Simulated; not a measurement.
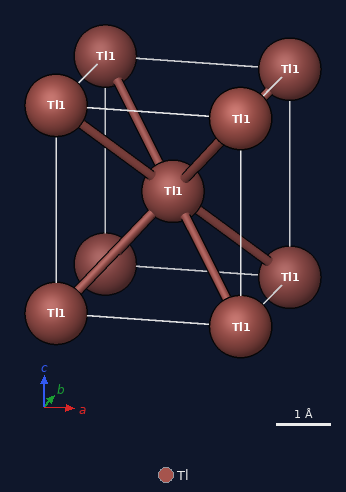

Fig. 1: The structure (ball-and-stick view of the cell 2 times as large as that of the calculation, set on its symmetry axes, seen slightly off an axis; atoms are numbered from 1 in the order of the input). An atom can appear more than once, as a periodic image. Near neighbours in the periodic cell (some may lie outside the picture): Tl has 8 Tl at 3.23 Å.

**Single-point calculation, with input and output: Tl**

System: Tl (I4/mmm, 1 atom in the cell).
Method: DFT r2SCAN, scalar-relativistic, plane waves, PAW, no spin polarisation.

The structure derives from an entry of the Crystallography Open Database. It belongs to a series of runs on one base structure; here: strain -0.080 along x and y, +0.040 along z, atoms carried along. Figures and captions count atoms from 1; the log counts them from 0 in places.

## The input
```yaml
crystal:
  lattice:
    - [-1.78572, 1.78572, 2.01864]
    - [1.78572, -1.78572, 2.01864]
    - [1.78572, 1.78572, -2.01864]
  atoms:
    - { symbol: Tl, position: [0.0, 0.0, 0.0] }
basis:
  ecutwfc: 500
kpoints:
  mp_grid: { grid: [18, 18, 18] }
hamiltonian:
  xc: r2scan
scf:
  occupations: { method: gaussian, width: 0.15 }
output:
  forces: true
  stress: true
  eigenvalues: true
  write_density: true
  write_potential: true
  elf: true
  volumetric_format: npy
```

Launched with:
```bash
dft run input.yaml --threads 1 --pin off --max-ram 2560MiB --backend cpu --events-out ev --progress --plain --runs-dir out
```

## The program's output
```
Engine: dft, aarch64-unknown-linux-gnu
Pseudopotentials: kind: paw
Pseudopotential: Tl, paw, valence charge 13, recommended cutoff 500 eV (meta_gga), Tl.paw
Functional definition: r2SCAN
  parameter k0 = 0.174
  parameter k1 = 0.065
  parameter a1 = 4.9479
  exchange = r2scan_x(k0 = k0, k1 = k1, a1 = a1)
  correlation = r2scan_c
Crystal: 1 atoms, lattice volume = 25.748 Å³
Basis set: ecut = 500 eV, 635 PW (Γ), exchange–correlation on 96×96×96 points (64 copies of the dense FFT grid, shifted against one another)
Bands: 11, of which v1, the nominal top of the filled ones, is band 7 counted from 1 (6 counted from 0)
Symmetry: 16 space group operations
Space group: I4/mmm (ITA 139), of the structure as read, at distance tolerance 3.0e-5 Å
k-points: 480 of 5832
Non-local potential: Tl, projectors of the file, l = 0: 2, l = 1: 2, l = 2: 2, l = 3: 1
PAW form: soft (Blöchl's): semilocal exchange-correlation on the pseudo side does not see the compensation charge
PAW frozen core: Tl, regenerated for the run's functional (the file was generated under x = pbe(κ = 0.804, μ = 0.2195149727645171), c = pbe(β = 0.06672455060314922))
PAW one-centre angular grid: Tl, 590 points (default); XC on 160 Gauss nodes
Initial density: superposition of atomic densities (neutral atoms: chi_scale 0, normalization atom), corrected by the library's trained network
Initial wavefunctions: pseudopotential atomic-orbital guess
Functional: x = r2scan, c = r2scan; τ floored in thin density (d = 2e-4 eV/Å³)
SCF iter   1: F=—  HF=-11458.491687 eV  |F-HF|=—  |Δ(HF+E_count)|=         —  Δρ=8.91e-3  dr2=1.71e-2  dr2_τ=7.38e-3  ethr=1.77e-3  ⟨swp⟩=5.4  Hψ=34500  notcnv=0
preconditioner: auto → none  [metal: Δε(μ)=0.003 eV  Ē_g=19.351 eV  σ=0.150 eV  W_gap=0.01  n_scr=8 (ndim 8)  ℏωp=26.4 eV  f_vac=0.000  D(μ)=0.47/eV (n_scr^D=0)  sad-step TF]
SCF iter   2: F=—  HF=-11458.492988 eV  |F-HF|=—  |Δ(HF+E_count)|=   1.30e-3  Δρ=3.73e-3  dr2=3.52e-3  dr2_τ=2.64e-4  ethr=1.32e-4  ⟨swp⟩=2.5  Hψ=12392  notcnv=0  defer=5
SCF iter   3: F=—  HF=-11458.492226 eV  |F-HF|=—  |Δ(HF+E_count)|=   7.62e-4  Δρ=5.28e-4  dr2=4.32e-5  dr2_τ=7.86e-6  ethr=2.71e-5  ⟨swp⟩=2.0  Hψ=8038  notcnv=0  defer=5
SCF iter   4: F=—  HF=-11458.492276 eV  |F-HF|=—  |Δ(HF+E_count)|=   5.04e-5  Δρ=1.35e-4  dr2=3.01e-6  dr2_τ=1.10e-7  ethr=3.32e-7  ⟨swp⟩=2.0  Hψ=8168  notcnv=0  defer=5
iter 5 did not close the SCF: its close was put off for the readings that it lacked (scf_convergence_deferred on its scf_iter line)
SCF iter   5: F=-11458.492285 eV  HF=-11458.492285 eV  |F-HF|=2.63e-8  |Δ(HF+E_count)|=   9.11e-6  Δρ=1.87e-5  dr2=6.47e-8  dr2_τ=1.92e-9  ethr=2.32e-8  ⟨swp⟩=2.0  Hψ=8208  notcnv=0  defer=5
SCF iter   6: F=-11458.492285 eV  HF=-11458.492285 eV  |F-HF|=3.63e-9  |Δ(HF+E_count)|=   5.17e-8  Δρ=2.80e-6  dr2=1.54e-9  dr2_τ=7.51e-11  ethr=4.98e-10  ⟨swp⟩=7.6  Hψ=31737  notcnv=0
SCF 1 converged in 6 iterations: F = -11458.492285 eV  dr2 = 1.54e-9
  greatest PAW one-centre occupation: 0.960 electrons in one spin orbital (limit 2), on the Tl atom at site 0 (counted from 0), in its partial waves of l = 2
```

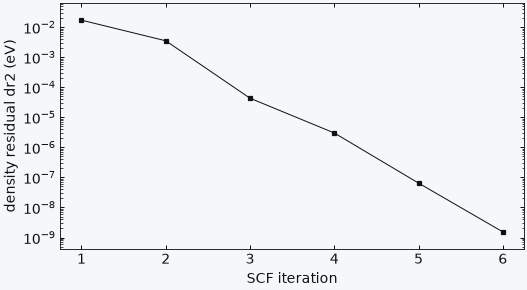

Fig. 2: Convergence of the self-consistent field: density residual dr2 against the SCF iteration. The residual falls at every step.

```
SCF converged after 6 iterations
Free energy (F): -11458.492285 eV
Harris-Foulkes:  -11458.492285 eV  (|F-HF|=3.63e-9)
Internal energy: -11458.486961 eV  (E = F + TS)
E sigma→0 (E₀):  -11458.489623 eV
Entropy (-TS):   -0.005324 eV (-5.324 meV/atom)
Fermi energy:    12.007568 eV
--- Per-component energies (eV) ---
  E_band       = 19.743120
  E_kinetic    = 336.012623
  E_local      = -814.927096  (includes V_loc(G=0)·N_el)
  E_nonlocal   = 317.340669
  E_hartree    = 303.403111
  E_xc         = -219.397001
  E_vxc        = -157.752276  (∫ρ·V_xc dr)
  E_paw        = -10191.888674  (= ΣΔE_a)
  E_vpaw       = -279.760441  (= ΣTr[D̂ρ^β])
  E_aug_tail   = 0.000018  (compensation charges beyond the density's cutoff)
  E_vtau       = 12.024153  (kinetic-family band-sum trace: ∫τ·v_τ [+ j·A + Jᵃ·Aᵃ] dr)
  E_ewald      = -1190.070371
  E_core_change = 1.039761  (= ΣΔE_core)
  E_smearing   = -0.005324  (= −TS)
  E_closure    = -0.000000  (closes the sum)
  Σ components = -11458.492285   (vs F -11458.492285, Δ=0.00e0)
--- Forces (eV/Å), atoms counted from 1 ---
  atom   1  Tl     0.00000000     0.00000000    -0.00000000
  max |Σ_I F_I| component: 9.24e-33 eV/Å
--- Stress (GPa, compression-positive) ---
        7.659798      -0.000000      -0.000000
       -0.000000       7.659798      -0.000000
        0.000000      -0.000000       6.978873
  P = ⅓ Tr σ = 7.4328 GPa (74.328 kbar)
--- Band table (eV; the first three rows and the last of 480) ---
  k-point 0: bands = ["-0.5489", "-0.5489", "-0.3600", "-0.0719", "0.1076", "0.7271", "23.6883", "24.0708", "24.0708", "24.2601", "26.6698"]
  k-point 1: bands = ["-0.5592", "-0.5217", "-0.3596", "-0.0660", "0.1007", "0.8144", "23.3304", "23.6552", "23.6767", "24.2128", "25.7546"]
  k-point 2: bands = ["-0.5887", "-0.4424", "-0.3670", "-0.0485", "0.0838", "1.0827", "22.3180", "22.4669", "22.7971", "24.0904", "24.4512"]
  k-point 479: bands = ["-0.8315", "-0.8010", "0.2976", "0.3719", "0.3719", "10.5726", "11.8067", "14.3615", "14.3615", "19.0699", "20.1725"]
```

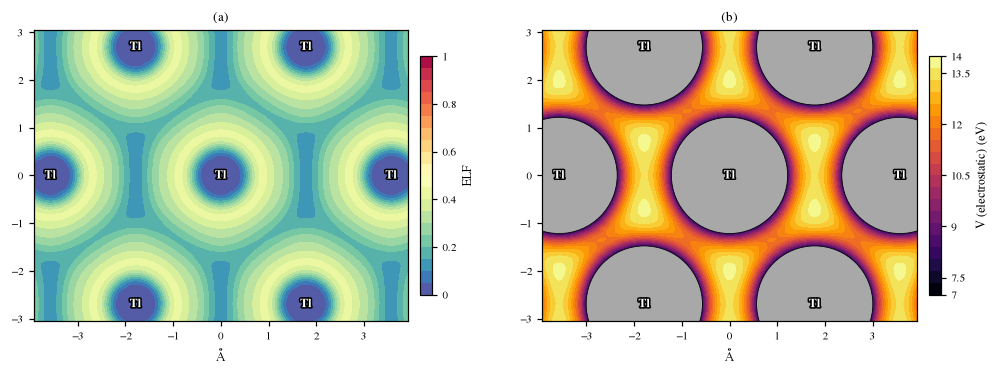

Fig. 3: (a) electron localisation function; (b) electrostatic potential energy of an electron on the (011̄) plane of the conventional cell. Grey discs, where drawn, cover atomic cores. Atoms in the plane: Tl. Tl–Tl (3.23 Å): the ELF is about 0.20 at the midpoint (no localised pair between them). Outside the cores the potential energy rises away from the atoms and is highest about 1.9 Å from the nearest atoms; outside the discs it spans about 6 eV, and its zero is arbitrary. Core electrons are frozen (PAW), so the fields are smoothed inside the atomic spheres.

## Key numbers

```tsv
quantity	value
outcome	converged
space group (tolerance 0.01 Å)	I4/mmm (139)
electrons treated	13
free energy	−11458.4923 eV
Fermi energy	12.008 eV
gap on the k-point mesh	none (metallic)
pressure	7.43 GPa
largest force (length of the vector)	under 0.001 eV/Å
hardware	1 thread of Arm Neoverse V1, 24 GiB of memory available, shared host
wall time	18 s
peak memory	0.46 GiB
```

Spin–orbit coupling is left out, which matters for Tl. The cell is under a pressure of 7.4 GPa at this level, so it is not at its equilibrium volume.
